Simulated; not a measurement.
# Single-point calculation, with input and output: CaZn

The run: single-point calculation of CaZn (2 atoms in the cell). Method and program: DFT LDA, scalar-relativistic, plane waves, PAW, no spin polarisation.

The structure derives from a Materials Project entry.

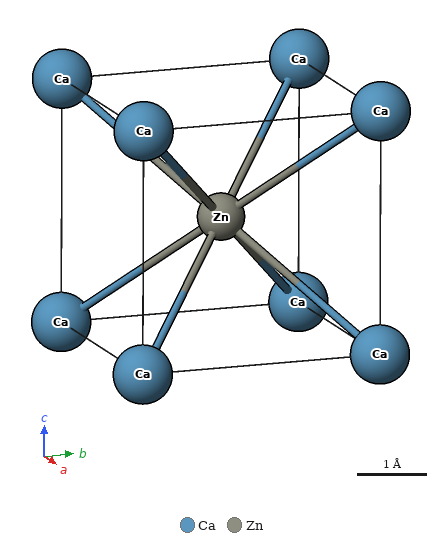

The structure as given in the input (ball-and-stick view of the cell of the calculation, seen slightly off an axis). Near neighbours in the crystal (not all of them lie inside the picture): Ca has 8 Zn at 3.15 to 3.19 Å; Zn has 8 Ca at 3.15 to 3.19 Å.

## Input
```yaml
crystal:
  lattice:
    - [2.56735, 1.4822602136, 2.1277333333]
    - [-2.56735, 1.4822602136, 2.1277333333]
    - [0.0, -2.9645204272, 2.1277333333]
  atoms:
    - { symbol: Ca, position: [0.0, 0.0, 0.0] }
    - { symbol: Zn, position: [0.5, 0.5, 0.5] }
basis:
  ecutwfc: 520.0
kpoints:
  mp_grid: { grid: [15, 15, 15] }
hamiltonian:
  xc: lda
scf:
  occupations: { method: gaussian, width: 0.15 }
output:
  forces: true
  stress: true
  eigenvalues: true
```

Hardware: 1 thread of Arm Neoverse V2, 24 GiB of memory available, shared host.

Launch command:
```bash
dft run input.yaml --threads 1 --pin off --max-ram 2048MiB --backend cpu --events-out ev --progress --plain --runs-dir out
```

## What the program printed
```
Engine: dft, aarch64-unknown-linux-gnu
Pseudopotentials: kind: paw
Pseudopotential: Ca, paw, valence charge 10, recommended cutoff 420 eV (normal), Ca.paw
Pseudopotential: Zn, paw, valence charge 12, recommended cutoff 420 eV (normal), Zn.paw
Functional definition: SPW92
  exchange = slater_x
  correlation = pw_c
Crystal: 2 atoms, lattice volume = 48.582 Å³
Basis set: ecut = 520 eV, 1333 PW (Γ)
Bands: 15, of which v1, the nominal top of the filled ones, is band 11 counted from 1 (10 counted from 0)
Symmetry: 12 space group operations
Space group: R-3m (ITA 166), of the structure as read, at distance tolerance 3.6e-5 Å
k-points: 344 of 3375
Non-local potential: Ca, projectors of the file, l = 0: 3, l = 1: 2, l = 2: 2
Non-local potential: Zn, projectors of the file, l = 0: 2, l = 1: 2, l = 2: 3, l = 3: 1
PAW form: soft (Blöchl's): semilocal exchange-correlation on the pseudo side does not see the compensation charge
PAW frozen core: Ca, regenerated for the run's functional, and the local potential with it (the file was generated under x = pbe(κ = 0.804, μ = 0.2195149727645171), c = pbe(β = 0.06672455060314922))
PAW frozen core: Zn, regenerated for the run's functional, and the local potential with it (the file was generated under x = pbe(κ = 0.804, μ = 0.2195149727645171), c = pbe(β = 0.06672455060314922))
PAW one-centre angular grid: Ca, 110 points (default); XC on 64 Gauss nodes
PAW one-centre angular grid: Zn, 590 points (default); XC on 64 Gauss nodes
Initial density: superposition of atomic densities (neutral atoms: chi_scale 0, normalization atom), corrected by the library's trained network
Initial wavefunctions: pseudopotential atomic-orbital guess
Functional: x = slater, c = lda
SCF iter   1: F=—  HF=-5019.302330 eV  |F-HF|=—  |Δ(HF+E_count)|=         —  Δρ=4.77e-3  dr2=5.45e-3  ethr=1.77e-3  ⟨swp⟩=5.9  Hψ=29966  notcnv=0
preconditioner: auto → none  [metal: Δε(μ)=0.008 eV  Ē_g=13.056 eV  σ=0.150 eV  W_gap=0.03  n_scr=6 (ndim 8)  ℏωp=23.8 eV  f_vac=0.000  D(μ)=1.45/eV (n_scr^D=6)  sad-step TF]
SCF iter   2: F=—  HF=-5019.301374 eV  |F-HF|=—  |Δ(HF+E_count)|=   9.55e-4  Δρ=2.16e-3  dr2=1.36e-3  ethr=2.48e-5  ⟨swp⟩=2.0  Hψ=9872  notcnv=0
SCF iter   3: F=—  HF=-5019.301371 eV  |F-HF|=—  |Δ(HF+E_count)|=   3.88e-6  Δρ=1.67e-3  dr2=7.92e-4  ethr=6.18e-6  ⟨swp⟩=2.0  Hψ=8683  notcnv=0
SCF iter   4: F=—  HF=-5019.301083 eV  |F-HF|=—  |Δ(HF+E_count)|=   2.87e-4  Δρ=2.76e-4  dr2=1.75e-5  ethr=3.60e-6  ⟨swp⟩=2.0  Hψ=7556  notcnv=0
SCF iter   5: F=—  HF=-5019.301084 eV  |F-HF|=—  |Δ(HF+E_count)|=   5.27e-7  Δρ=5.26e-5  dr2=6.71e-7  ethr=7.98e-8  ⟨swp⟩=2.0  Hψ=7397  notcnv=0
SCF iter   6: F=-5019.301084 eV  HF=-5019.301084 eV  |F-HF|=2.75e-8  |Δ(HF+E_count)|=   5.74e-7  Δρ=1.51e-5  dr2=5.02e-8  ethr=4.55e-10  ⟨swp⟩=5.3  Hψ=24918  notcnv=0
SCF 1 converged in 6 iterations: F = -5019.301084 eV  dr2 = 5.02e-8
  greatest PAW one-centre occupation: 0.996 electrons in one spin orbital (limit 2), on the Ca atom at site 0 (counted from 0), in its partial waves of l = 0
```

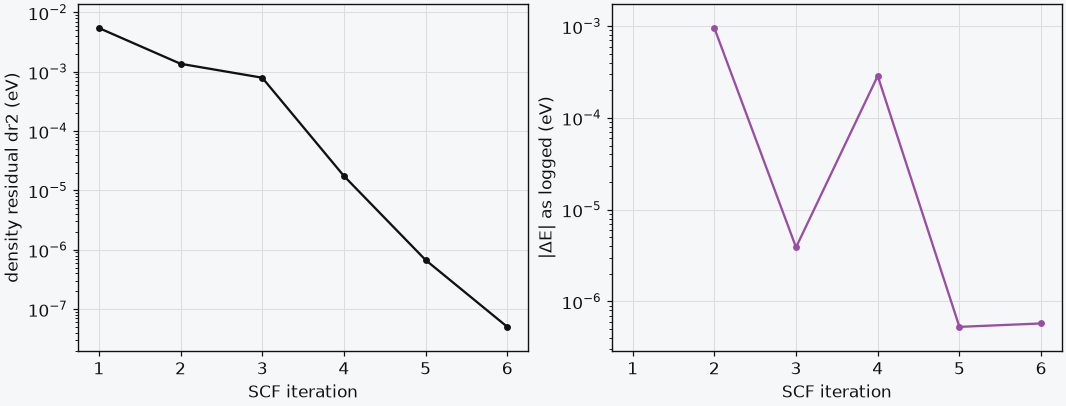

Convergence of the self-consistent field: density residual dr2 and size of the energy change against the SCF iteration. The residual falls at every step.

```
SCF converged after 6 iterations
Free energy (F): -5019.301084 eV
Harris-Foulkes:  -5019.301084 eV  (|F-HF|=2.75e-8)
Internal energy: -5019.284692 eV  (E = F + TS)
E sigma→0 (E₀):  -5019.292888 eV
Entropy (-TS):   -0.016393 eV (-8.196 meV/atom)
Fermi energy:    7.327201 eV
--- Per-component energies (eV) ---
  E_band       = -131.278093
  E_kinetic    = 408.412497
  E_local      = -2510.087578  (includes V_loc(G=0)·N_el)
  E_nonlocal   = 679.700951
  E_hartree    = 985.729458
  E_xc         = -270.449242
  E_vxc        = -222.999826  (∫ρ·V_xc dr)
  E_paw        = -2568.697891  (= ΣΔE_a)
  E_vpaw       = -457.751368  (= ΣTr[D̂ρ^β])
  E_aug_tail   = 0.000021  (compensation charges beyond the density's cutoff)
  E_ewald      = -1745.733215
  E_core_change = 1.840307  (= ΣΔE_core)
  E_smearing   = -0.016393  (= −TS)
  E_closure    = -0.000000  (closes the sum)
  Σ components = -5019.301084   (vs F -5019.301084, Δ=0.00e0)
--- Forces (eV/Å), atoms counted from 1 ---
  atom   1  Ca    -0.00000000     0.00000000     0.00000000
  atom   2  Zn     0.00000000     0.00000000     0.00000000
  max |Σ_I F_I| component: 4.92e-29 eV/Å
--- Stress (GPa, compression-positive) ---
       -2.798585       0.000000      -0.000000
       -0.000000      -2.798585       0.000000
        0.000000       0.000000      -3.588265
  P = ⅓ Tr σ = -3.0618 GPa (-30.618 kbar)
--- Band table (eV; the first three rows and the last of 344) ---
  k-point 0: bands = ["-33.3293", "-14.5274", "-14.5274", "-14.5241", "0.2372", "0.2372", "0.3823", "0.3823", "0.3938", "0.8500", "8.7814", "8.7814", "11.8530", "11.8530", "11.8938"]
  k-point 1: bands = ["-33.3288", "-14.5343", "-14.5267", "-14.5243", "0.2387", "0.2432", "0.3807", "0.3821", "0.3929", "0.9051", "8.6975", "8.7994", "11.3949", "11.4299", "11.6749"]
  k-point 2: bands = ["-33.3272", "-14.5558", "-14.5249", "-14.5227", "0.2428", "0.2591", "0.3763", "0.3802", "0.3915", "1.0702", "8.3882", "8.8515", "10.9495", "10.9959", "11.3894"]
  k-point 343: bands = ["-33.2919", "-14.6522", "-14.6504", "-14.6502", "0.2821", "0.2840", "0.2889", "0.4829", "0.4829", "6.0970", "6.6602", "6.7077", "7.3499", "11.7659", "11.8981"]
```

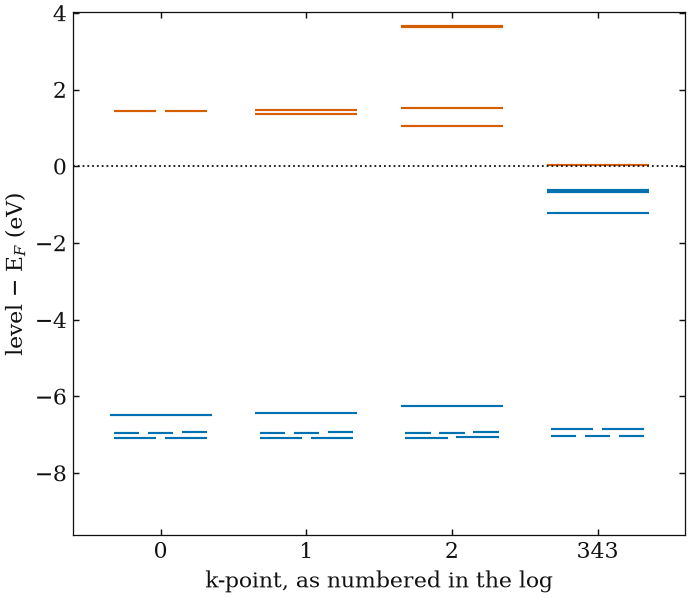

Kohn–Sham levels near the Fermi level (dotted) at the few k-points that the log prints; levels within 0.02 eV of each other stand side by side. The system is metallic on the full mesh.

## Results in brief

| quantity | value |
| --- | --- |
| outcome | converged |
| space group (tolerance 0.01 Å) | R-3m (166) |
| electrons treated | 22 |
| free energy | −5019.3011 eV |
| Fermi energy | 7.327 eV |
| gap on the k-point mesh | none (metallic) |
| pressure | −3.06 GPa |
| largest force (length of the vector) | under 0.001 eV/Å |
| wall time | 14 s |
| peak memory | 0.53 GiB |
